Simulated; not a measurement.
# Which transitions make the dielectric constant of ZnS?

Wurtzite-2H (ZnS), space group P6₃mc (No. 186), a = 3.782 Å and c = 6.209 Å. The program computed the response with PBEsol, for independent particles, on a mesh of 12 × 12 × 6 k-points with the bands interpolated in between, with Gaussian lines of 0.17 eV full width. The field points across the optic axis.

All transitions between bands add to the electrons' share of the dielectric constant, ε∞, each weighted by the inverse of its energy.

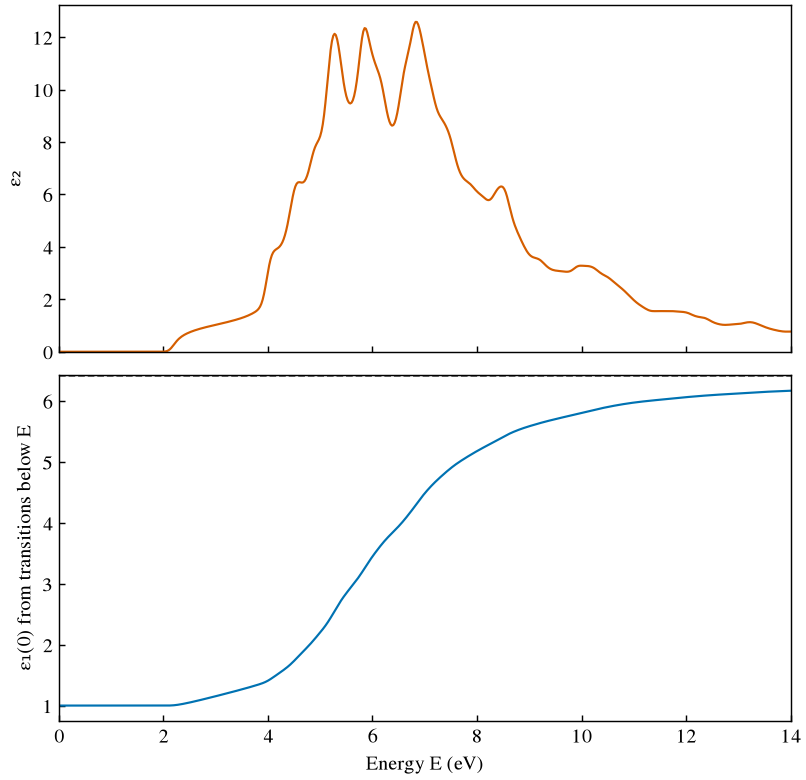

The lower curve adds up the transitions by ε₁(0) = 1 + (2/π) ∫ ε₂(E)/E dE, from zero to the energy on the axis. The dashed line marks where the run's own curve of ε₁ starts, 6.42. Half of what exceeds 1 is reached at 6.2 eV; transitions above 8 eV add 1.24. The integral ends at 6.17, so a small part comes from transitions beyond the plot. Weighted with E instead of 1/E, the same integral counts electrons: up to 14 eV it comes to 6.6 electrons for each ZnS.

Local fields, left out here, as a rule lower ε∞. The attraction between electron and hole is left out; it would move strength to lower energies. Since PBEsol tends to underestimate gaps, a measured ε∞ is probably lower.

Run time: 55 s on 4 threads of Arm Neoverse V1, shared host (SCF, optical response and bands, PBEsol, ZnS, 4 atoms, k-mesh 7×7×4, cutoff 420 eV, dense mesh 12×12×6).
